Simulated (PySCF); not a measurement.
**NO (nitric oxide) at UB3LYP/def2-TZVPPD**

Aim: the energy change on altering one bond length of NO (nitric oxide) at UB3LYP/def2-TZVPPD, from 2 runs. Input form: a Python script.

Program for the calculation: PySCF 2.14.0.

5 further runs of the same task are left out: 2 that didn't finish, 3 set aside as unsound or not needed.

**Experimental background.**

NIST CCCBDB quotes, for the gas: dipole moment 0.15 D.

The results are compared with them further down.

### Step 1. The molecule

NO: 2 atoms, total charge 0, spin state doublet. SMILES: `[N]=O`. The shape is that of a PBE0-D4/def2-TZVP optimisation.

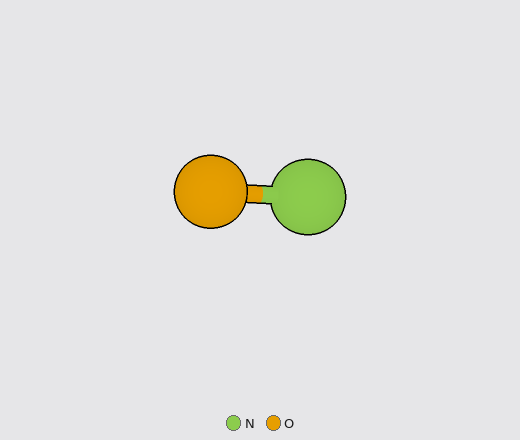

Viewed from a chosen angle; nitrogen green, oxygen amber.

### Step 2. A single-point energy at UB3LYP/def2-TZVPPD

The input, input.py:

```python
from pyscf import gto, dft

system = gto.M(
    atom='''
N   -0.483620   0.177030  -0.243990
O    0.483620  -0.177030   0.243990
''',
    spin=1,
    verbose=3,
    max_memory=1860,
    basis='def2-tzvppd',
    charge=0,
)

mf = dft.UKS(system)
mf.xc = 'b3lyp'
mf.grids.level = 5
mf.conv_tol = 1e-10
mf.kernel()
if not mf.converged:
    mf = mf.newton().run(mf.mo_coeff, mf.mo_occ)

e_final = mf.e_tot
print('E = %.10f Eh' % e_final)
```

Run with:

```bash
$ OMP_NUM_THREADS=1 python input.py
```

What it wrote:

```text
WARN: HOMO -0.125883913183871 >= LUMO -0.125883913183873

converged SCF energy = -129.947785767048  <S^2> = 0.75331353  2S+1 = 2.0033108
E = -129.9477857670 Eh
```

It took 7.2 s on 1 thread of Arm Neoverse V2, shared host; peak memory 0.36 GiB.

### Step 3. The distorted shape at the same level

The input, calc.py:

```python
from pyscf import gto, dft

system = gto.M(
    atom=[
    ('N', (-1.257450, 0.460292, -0.634393)),
    ('O', (0.483620, -0.177030, 0.243990)),
],
    max_memory=1860,
    spin=1,
    basis='def2-tzvppd',
    verbose=3,
)

mf = dft.UKS(system)
mf.xc = 'b3lyp'
mf.grids.level = 5
mf.conv_tol = 1e-10
mf.kernel()
if not mf.converged:
    mf = mf.newton().run(mf.mo_coeff, mf.mo_occ)

etot = mf.e_tot
print('E = %.10f Eh' % etot)
```

Run with:

```bash
$ OMP_NUM_THREADS=1 python calc.py
```

What it wrote:

```text
converged SCF energy = -129.725311008218  <S^2> = 2.2348429  2S+1 = 3.1526769
E = -129.7253110082 Eh
```

It took 14 s on 1 thread of Arm Neoverse V2, shared host; peak memory 0.36 GiB.

### Step 4. Results

Level: UB3LYP/def2-TZVPPD.

```
                                                         quantity          value
                                        first shape: total energy  -129.94779 Eh
                                       first shape: dipole moment         0.15 D
                  first shape: HOMO energy (highest over α and β)       -6.03 eV
                   first shape: LUMO energy (lowest over α and β)       -3.03 eV
                                                first shape: ⟨S²⟩          0.753
                                    distorted shape: total energy  -129.72531 Eh
                                   distorted shape: dipole moment         0.85 D
              distorted shape: HOMO energy (highest over α and β)       -8.79 eV
               distorted shape: LUMO energy (lowest over α and β)       -4.81 eV
                                            distorted shape: ⟨S²⟩          2.235
energy change with the N1–O2 bond stretched from 1.140 to 2.052 Å       6.054 eV
```

What this shows: With the N1–O2 bond stretched from 1.140 to 2.052 Å the energy rises by 6.05 eV (140 kcal/mol). The first shape isn't relaxed at this level, so the change isn't measured from a minimum. Experiment gives 0.15 D for the dipole moment (NIST CCCBDB), so the computed value is within 0.01 D. ⟨S²⟩ (distorted shape) is 2.23 where a pure doublet has 0.75: the reference is spin-contaminated.
